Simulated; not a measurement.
Geometry relaxation, with input and output: PtSe$_{2}$ (part 1 of 2)

- system: PtSe$_{2}$ (slab, 3 atoms in the cell)
- method: DFT PBE+D3(BJ), scalar-relativistic, plane waves, PAW, no spin polarisation

The structure derives from an entry of the Crystallography Open Database. It belongs to a series of runs on one base structure; here: sheet relaxed with its cell in the plane.

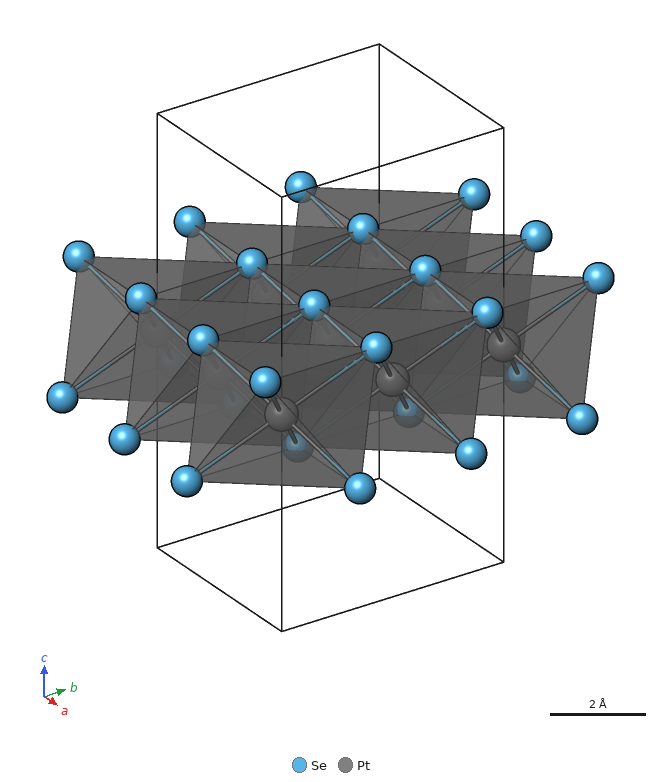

Figure 1. The starting structure (polyhedral view of the 2 × 2 repeat of the cell, with the vacuum cut short, seen slightly off an axis; polyhedra are completed across the faces of the cell).

Input file:
```yaml
crystal:
  lattice:
    - [3.7240006, 0.0, 0.0]
    - [-1.8620003, 3.22507913, 0.0]
    - [0.0, 0.0, 22.531000087]
  atoms:
    - { symbol: Se, position: [0.66666667, 0.33333333, 0.4438329396] }
    - { symbol: Pt, position: [0.0, 0.0, 0.5] }
    - { symbol: Se, position: [0.33333333, 0.66666667, 0.5561670604] }
basis:
  ecutwfc: 420.0
  fft_grid_basis: typed
kpoints:
  mp_grid: { grid: [12, 12, 1] }
hamiltonian:
  xc: pbe
  dispersion: d3bj
  pseudopotentials: { kind: paw }
scf:
  occupations: { method: gaussian, width: 0.05 }
output:
  forces: true
  eigenvalues: true
  stress: true
efield:
  axis: 3
  dipole_correction: true
  ramp_width: 0.04
relax:
  adjacent_minimum: "off"
  f_tol: 0.02
  max_steps: 60
  cell: { fix: [c, alpha, beta], stress_tol: 0.05 }
```

Hardware: 4 threads of Intel Xeon (Granite Rapids), 32 GiB of memory available, shared host.

Command:
```bash
dft run input.yaml --threads 4 --pin off --max-ram 8847MiB --backend cpu --events-out ev --progress --plain --runs-dir out
```

Output:
```
Engine: dft, x86_64-unknown-linux-gnu
Pseudopotentials: kind: paw
Pseudopotential: Se, paw, valence charge 16, recommended cutoff 420 eV (normal), Se.paw
Pseudopotential: Pt, paw, valence charge 18, recommended cutoff 420 eV (normal), Pt.paw
Functional definition: PBE
  parameter kappa = 0.804
  parameter beta = 0.06672455060314922
  exchange = pbe_x(kappa = kappa, mu = beta*pi^2/3)
  correlation = pbe_c(beta = beta)
Crystal: 3 atoms, lattice volume = 270.602 Å³
Basis set: ecut = 420 eV, 5295 PW (Γ), exchange–correlation on 50×50×320 points (8 copies of the dense FFT grid, shifted against one another)
Bands: 30, of which v1, the nominal top of the filled ones, is band 25 counted from 1 (24 counted from 0)
Symmetry: 6 space group operations
k-points: 19 of 144 (time reversal used)
Non-local potential: Se, projectors of the file, l = 0: 2, l = 1: 2, l = 2: 3, l = 3: 1
Non-local potential: Pt, projectors of the file, l = 0: 3, l = 1: 2, l = 2: 2, l = 3: 1
PAW form: soft (Blöchl's): semilocal exchange-correlation on the pseudo side does not see the compensation charge
PAW one-centre angular grid: Se, 590 points (default); XC on 64 Gauss nodes
PAW one-centre angular grid: Pt, 590 points (default); XC on 64 Gauss nodes
Initial density: superposition of atomic densities (neutral atoms: chi_scale 0, normalization atom), corrected by the library's trained network
Initial wavefunctions: pseudopotential atomic-orbital guess
Functional: x = pbe(κ = 0.804, μ = 0.2195149727645171), c = pbe(β = 0.06672455060314922)
SCF iter   1: F=—  HF=-23463.217540 eV  |F-HF|=—  |Δ(HF+E_count)|=         —  Δρ=1.54e-3  dr2=6.30e-3  ethr=1.77e-3  p=0.000 e·Å  D=7.83e-14 V/Å  ΔV_dip=-0.00 eV  dr2_dipole=3.21e-8  V_vac-E_F(+/−)=4.98/4.98 eV  ⟨swp⟩=8.4  Hψ=2708  notcnv=0
efield: sawtooth ramp at fractional position 0.9800 (placed from the atoms, in the widest stretch of the axis that holds none; the zero of the levels goes with the place), width 0.0400; the density the first Hamiltonian is built on has a dipole p = 0.000 e·Å; the dipole correction subtracts the counter field D = 7.83e-14 V/Å, which shifts the + side's vacuum level by -0.00 eV against the − side's; the planar-averaged density in the ramp window peaks in size at 2.0e-6 e/Å³
preconditioner: auto → Resta (q_TF=auto, 2.059 Å⁻¹)  ε∞=2.2  [insulator: Δε(μ)=1.435 eV  Ē_g=9.513 eV  σ=0.050 eV  W_gap=1.00  n_scr=44 (ndim 8)  ℏωp=10.6 eV  f_vac=0.738  D(μ)=0.00/eV (n_scr^D=0)  ε∞_Penn≈2.2  vacuum switching on, ρ_ref=6.6e-3 e/Å³]
SCF iter   2: F=—  HF=-23463.216838 eV  |F-HF|=—  |Δ(HF+E_count)|=   7.02e-4  Δρ=8.61e-4  dr2=3.23e-3  ethr=1.26e-5  p=-0.000 e·Å  D=-4.90e-5 V/Å  ΔV_dip=0.00 eV  dr2_dipole=2.55e-7  V_vac-E_F(+/−)=5.01/5.01 eV  ⟨swp⟩=2.8  Hψ=1293  notcnv=0  defer=16
SCF iter   3: F=—  HF=-23463.216475 eV  |F-HF|=—  |Δ(HF+E_count)|=   3.63e-4  Δρ=4.48e-4  dr2=4.04e-4  ethr=6.46e-6  p=0.000 e·Å  D=4.11e-5 V/Å  ΔV_dip=-0.00 eV  dr2_dipole=2.20e-7  V_vac-E_F(+/−)=4.99/4.99 eV  ⟨swp⟩=2.0  Hψ=706  notcnv=0  defer=16
SCF iter   4: F=—  HF=-23463.216570 eV  |F-HF|=—  |Δ(HF+E_count)|=   9.52e-5  Δρ=1.21e-4  dr2=4.57e-5  ethr=8.09e-7  p=-0.000 e·Å  D=-1.45e-4 V/Å  ΔV_dip=0.00 eV  dr2_dipole=2.55e-6  V_vac-E_F(+/−)=4.98/4.98 eV  ⟨swp⟩=2.0  Hψ=800  notcnv=0  defer=16
SCF iter   5: F=—  HF=-23463.216604 eV  |F-HF|=—  |Δ(HF+E_count)|=   3.43e-5  Δρ=5.44e-5  dr2=3.76e-5  ethr=9.14e-8  p=0.000 e·Å  D=2.33e-4 V/Å  ΔV_dip=-0.01 eV  dr2_dipole=6.60e-6  V_vac-E_F(+/−)=4.98/4.99 eV  ⟨swp⟩=2.0  Hψ=701  notcnv=0  defer=19
SCF iter   6: F=—  HF=-23463.216603 eV  |F-HF|=—  |Δ(HF+E_count)|=   1.66e-6  Δρ=2.09e-5  dr2=1.03e-6  ethr=7.53e-8  p=-0.000 e·Å  D=-1.99e-5 V/Å  ΔV_dip=0.00 eV  dr2_dipole=3.93e-8  V_vac-E_F(+/−)=4.99/4.98 eV  ⟨swp⟩=1.7  Hψ=587  notcnv=0  defer=19
SCF iter   7: F=—  HF=-23463.216604 eV  |F-HF|=—  |Δ(HF+E_count)|=   8.59e-7  Δρ=6.71e-6  dr2=1.01e-7  ethr=2.06e-9  p=-0.000 e·Å  D=-5.69e-6 V/Å  ΔV_dip=0.00 eV  dr2_dipole=2.98e-9  V_vac-E_F(+/−)=4.99/4.99 eV  ⟨swp⟩=2.0  Hψ=760  notcnv=0  defer=19
SCF iter   8: F=-23463.216604 eV  HF=-23463.216604 eV  |F-HF|=2.15e-9  |Δ(HF+E_count)|=   1.01e-7  Δρ=1.53e-6  dr2=9.92e-9  ethr=2.00e-10  p=0.000 e·Å  D=1.16e-6 V/Å  ΔV_dip=-0.00 eV  dr2_dipole=2.90e-11  V_vac-E_F(+/−)=4.99/4.99 eV  ⟨swp⟩=11.9  Hψ=2421  notcnv=0
SCF 1 converged in 8 iterations: F = -23463.216604 eV  dr2 = 9.92e-9
  greatest PAW one-centre occupation: 1.000 electrons in one spin orbital (limit 2), on the Pt atom at site 1 (counted from 0), in its partial waves of l = 0
relax step   1: F+E_penalty+E_count = -23463.21660374 eV  Δ(F+E_penalty+E_count) = +0.000e0 eV  max|allowed force component| = 5.987e-1 eV/Å  Δτ_max = 0.0000 Å  P = +0.676 GPa  Ω = 270.602 Å³  fix = [c, alpha, beta]  reactions: c +0.896 GPa  (8 SCF iters, dr2 threshold 1.00e-7 eV, accepted)
Crystal: 3 atoms, lattice volume = 266.212 Å³
Basis set: ecut = 420 eV, 5187 PW (Γ), exchange–correlation on 50×50×320 points (8 copies of the dense FFT grid, shifted against one another)
Initial density: handed on by an earlier stage of this run
Initial wavefunctions: those handed on with the density
iter 1 solved again at ethr=3.36e-5 eV; its pass at ethr=3.10e-3 eV (dr2=1.68e-2 eV) is discarded
SCF iter   1: F=—  HF=-23463.219451 eV  |F-HF|=—  |Δ(HF+E_count)|=         —  Δρ=3.87e-3  dr2=1.87e-2  ethr=3.36e-5  p=0.000 e·Å  D=1.16e-6 V/Å  ΔV_dip=-0.00 eV  dr2_dipole=3.71e-11  V_vac-E_F(+/−)=4.99/4.99 eV  ⟨swp⟩=1.8  Hψ=3154  notcnv=0
efield: sawtooth ramp at fractional position 0.9800 (handed on by an earlier solve), width 0.0400; the density the first Hamiltonian is built on has a dipole p = 0.000 e·Å; the dipole correction subtracts the counter field D = 1.16e-6 V/Å, which shifts the + side's vacuum level by -0.00 eV against the − side's; the planar-averaged density in the ramp window peaks in size at 8.3e-6 e/Å³
preconditioner: auto → Resta (q_TF=auto, 2.065 Å⁻¹)  ε∞=2.3  [insulator: Δε(μ)=1.251 eV  Ē_g=9.211 eV  σ=0.050 eV  W_gap=1.00  n_scr=44 (ndim 8)  ℏωp=10.7 eV  f_vac=0.725  D(μ)=0.00/eV (n_scr^D=0)  ε∞_Penn≈2.3  vacuum switching on, ρ_ref=6.2e-3 e/Å³]
SCF iter   2: F=—  HF=-23463.216949 eV  |F-HF|=—  |Δ(HF+E_count)|=   2.50e-3  Δρ=1.93e-3  dr2=4.34e-3  ethr=3.36e-5  p=-0.000 e·Å  D=-3.96e-7 V/Å  ΔV_dip=0.00 eV  dr2_dipole=3.67e-11  V_vac-E_F(+/−)=4.95/4.95 eV  ⟨swp⟩=2.3  Hψ=814  notcnv=0
SCF iter   3: F=—  HF=-23463.217480 eV  |F-HF|=—  |Δ(HF+E_count)|=   5.31e-4  Δρ=8.28e-4  dr2=3.40e-3  ethr=8.68e-6  p=0.000 e·Å  D=3.36e-6 V/Å  ΔV_dip=-0.00 eV  dr2_dipole=1.82e-9  V_vac-E_F(+/−)=4.94/4.94 eV  ⟨swp⟩=2.0  Hψ=766  notcnv=0
SCF iter   4: F=—  HF=-23463.216932 eV  |F-HF|=—  |Δ(HF+E_count)|=   5.48e-4  Δρ=2.38e-4  dr2=1.82e-4  ethr=6.79e-6  p=-0.000 e·Å  D=-3.64e-6 V/Å  ΔV_dip=0.00 eV  dr2_dipole=2.31e-9  V_vac-E_F(+/−)=4.92/4.92 eV  ⟨swp⟩=2.0  Hψ=721  notcnv=0
SCF iter   5: F=—  HF=-23463.216937 eV  |F-HF|=—  |Δ(HF+E_count)|=   4.73e-6  Δρ=5.35e-5  dr2=7.08e-6  ethr=3.63e-7  p=0.000 e·Å  D=1.02e-5 V/Å  ΔV_dip=-0.00 eV  dr2_dipole=1.87e-8  V_vac-E_F(+/−)=4.91/4.91 eV  ⟨swp⟩=2.0  Hψ=747  notcnv=0
SCF iter   6: F=—  HF=-23463.216940 eV  |F-HF|=—  |Δ(HF+E_count)|=   2.96e-6  Δρ=1.63e-5  dr2=3.49e-6  ethr=1.42e-8  p=-0.000 e·Å  D=-6.00e-5 V/Å  ΔV_dip=0.00 eV  dr2_dipole=6.40e-7  V_vac-E_F(+/−)=4.91/4.91 eV  ⟨swp⟩=2.0  Hψ=771  notcnv=0
SCF iter   7: F=—  HF=-23463.216940 eV  |F-HF|=—  |Δ(HF+E_count)|=   5.88e-7  Δρ=1.81e-5  dr2=6.93e-6  ethr=6.98e-9  p=0.000 e·Å  D=8.98e-5 V/Å  ΔV_dip=-0.00 eV  dr2_dipole=1.42e-6  V_vac-E_F(+/−)=4.91/4.91 eV  ⟨swp⟩=2.0  Hψ=691  notcnv=0
SCF iter   8: F=-23463.216940 eV  HF=-23463.216940 eV  |F-HF|=1.74e-7  |Δ(HF+E_count)|=   4.18e-7  Δρ=5.15e-6  dr2=2.42e-7  ethr=6.00e-10  p=0.000 e·Å  D=1.58e-5 V/Å  ΔV_dip=-0.00 eV  dr2_dipole=4.34e-8  V_vac-E_F(+/−)=4.91/4.91 eV  ⟨swp⟩=6.3  Hψ=2434  notcnv=0
SCF 2 converged in 8 iterations: F = -23463.216940 eV  dr2 = 2.42e-7
relax step   2: F+E_penalty+E_count = -23463.21693980 eV  Δ(F+E_penalty+E_count) = -3.361e-4 eV  max|allowed force component| = 5.737e-1 eV/Å  Δτ_max = 0.1176 Å  P = -0.692 GPa  Ω = 266.212 Å³  energy of the carried Pulay correction = +2.038e-4 eV  fix = [c, alpha, beta]  reactions: c -0.957 GPa  (8 SCF iters, dr2 threshold 3.00e-7 eV, accepted)
Crystal: 3 atoms, lattice volume = 268.290 Å³
Basis set: ecut = 420 eV, 5235 PW (Γ), exchange–correlation on 50×50×320 points (8 copies of the dense FFT grid, shifted against one another)
iter 1 solved again at ethr=1.01e-5 eV; its pass at ethr=3.10e-3 eV (dr2=5.03e-3 eV) is discarded
SCF iter   1: F=—  HF=-23463.248046 eV  |F-HF|=—  |Δ(HF+E_count)|=         —  Δρ=1.87e-3  dr2=4.48e-3  ethr=1.01e-5  p=0.000 e·Å  D=1.58e-5 V/Å  ΔV_dip=-0.00 eV  dr2_dipole=3.55e-8  V_vac-E_F(+/−)=4.92/4.92 eV  ⟨swp⟩=2.0  Hψ=3019  notcnv=0
efield: sawtooth ramp at fractional position 0.9800 (handed on by an earlier solve), width 0.0400; the density the first Hamiltonian is built on has a dipole p = 0.000 e·Å; the dipole correction subtracts the counter field D = 1.58e-5 V/Å, which shifts the + side's vacuum level by -0.00 eV against the − side's; the planar-averaged density in the ramp window peaks in size at 1.2e-5 e/Å³
preconditioner: auto → Resta (q_TF=auto, 2.062 Å⁻¹)  ε∞=2.3  [insulator: Δε(μ)=1.373 eV  Ē_g=9.345 eV  σ=0.050 eV  W_gap=1.00  n_scr=44 (ndim 8)  ℏωp=10.6 eV  f_vac=0.732  D(μ)=0.00/eV (n_scr^D=0)  ε∞_Penn≈2.3  vacuum switching on, ρ_ref=6.3e-3 e/Å³]
SCF iter   2: F=—  HF=-23463.247405 eV  |F-HF|=—  |Δ(HF+E_count)|=   6.42e-4  Δρ=9.37e-4  dr2=1.04e-3  ethr=8.96e-6  p=-0.000 e·Å  D=-3.31e-5 V/Å  ΔV_dip=0.00 eV  dr2_dipole=1.57e-7  V_vac-E_F(+/−)=4.94/4.94 eV  ⟨swp⟩=2.3  Hψ=717  notcnv=0
SCF iter   3: F=—  HF=-23463.247496 eV  |F-HF|=—  |Δ(HF+E_count)|=   9.17e-5  Δρ=3.70e-4  dr2=6.85e-4  ethr=2.08e-6  p=0.000 e·Å  D=2.16e-4 V/Å  ΔV_dip=-0.00 eV  dr2_dipole=6.70e-6  V_vac-E_F(+/−)=4.94/4.95 eV  ⟨swp⟩=2.0  Hψ=737  notcnv=0
SCF iter   4: F=—  HF=-23463.247391 eV  |F-HF|=—  |Δ(HF+E_count)|=   1.06e-4  Δρ=1.16e-4  dr2=7.35e-5  ethr=1.37e-6  p=-0.000 e·Å  D=-2.24e-4 V/Å  ΔV_dip=0.01 eV  dr2_dipole=7.21e-6  V_vac-E_F(+/−)=4.96/4.95 eV  ⟨swp⟩=2.0  Hψ=718  notcnv=0
SCF iter   5: F=—  HF=-23463.247435 eV  |F-HF|=—  |Δ(HF+E_count)|=   4.44e-5  Δρ=8.03e-5  dr2=1.08e-4  ethr=1.47e-7  p=0.001 e·Å  D=3.76e-4 V/Å  ΔV_dip=-0.01 eV  dr2_dipole=2.04e-5  V_vac-E_F(+/−)=4.95/4.96 eV  ⟨swp⟩=2.0  Hψ=711  notcnv=0
SCF iter   6: F=—  HF=-23463.247426 eV  |F-HF|=—  |Δ(HF+E_count)|=   9.57e-6  Δρ=1.82e-5  dr2=1.09e-6  ethr=1.47e-7  p=0.000 e·Å  D=1.37e-5 V/Å  ΔV_dip=-0.00 eV  dr2_dipole=5.18e-8  V_vac-E_F(+/−)=4.96/4.96 eV  ⟨swp⟩=1.5  Hψ=593  notcnv=0
iter 7 did not close the SCF: its close was put off until two iterations running show no level that it waits for move by more than its bar (scf_convergence_deferred on its scf_iter line)
SCF iter   7: F=-23463.247426 eV  HF=-23463.247426 eV  |F-HF|=6.88e-9  |Δ(HF+E_count)|=   6.66e-7  Δρ=5.96e-6  dr2=1.34e-7  ethr=6.00e-10  p=-0.000 e·Å  D=-5.73e-6 V/Å  ΔV_dip=0.00 eV  dr2_dipole=3.51e-9  V_vac-E_F(+/−)=4.96/4.96 eV  ⟨swp⟩=8.6  Hψ=2514  notcnv=0
iter 8 did not close the SCF: its close was put off until two iterations running show no level that it waits for move by more than its bar (scf_convergence_deferred on its scf_iter line)
SCF iter   8: F=-23463.247426 eV  HF=-23463.247426 eV  |F-HF|=1.63e-8  |Δ(HF+E_count)|=   6.41e-8  Δρ=1.89e-6  dr2=8.70e-9  ethr=2.69e-10  p=-0.000 e·Å  D=-8.73e-7 V/Å  ΔV_dip=0.00 eV  dr2_dipole=1.37e-10  V_vac-E_F(+/−)=4.96/4.96 eV  ⟨swp⟩=3.3  Hψ=2250  notcnv=0
SCF iter   9: F=-23463.247426 eV  HF=-23463.247426 eV  |F-HF|=9.97e-10  |Δ(HF+E_count)|=   1.89e-8  Δρ=5.13e-7  dr2=1.70e-9  ethr=1.74e-11  p=0.000 e·Å  D=6.29e-7 V/Å  ΔV_dip=-0.00 eV  dr2_dipole=1.73e-10  V_vac-E_F(+/−)=4.96/4.96 eV  ⟨swp⟩=2.8  Hψ=1910  notcnv=0
SCF 3 converged in 9 iterations: F = -23463.247426 eV  dr2 = 1.70e-9
relax step   3: F+E_penalty+E_count = -23463.24742633 eV  Δ(F+E_penalty+E_count) = -3.049e-2 eV  max|allowed force component| = 2.190e-2 eV/Å  Δτ_max = 0.0573 Å  P = -0.040 GPa  Ω = 268.290 Å³  energy of the carried Pulay correction = +1.069e-4 eV  fix = [c, alpha, beta]  reactions: c -0.036 GPa  (9 SCF iters, dr2 threshold 3.00e-7 eV, accepted)
Crystal: 3 atoms, lattice volume = 268.164 Å³
iter 1 solved again at ethr=1.37e-8 eV; its pass at ethr=3.10e-3 eV (dr2=6.86e-6 eV) is discarded
```

Timing: the run behind this (3 atoms in its input) took 11 s (wall time) on 4 threads of Intel Xeon 6975P-C (Granite Rapids). The machine was shared, and the program was a development build.
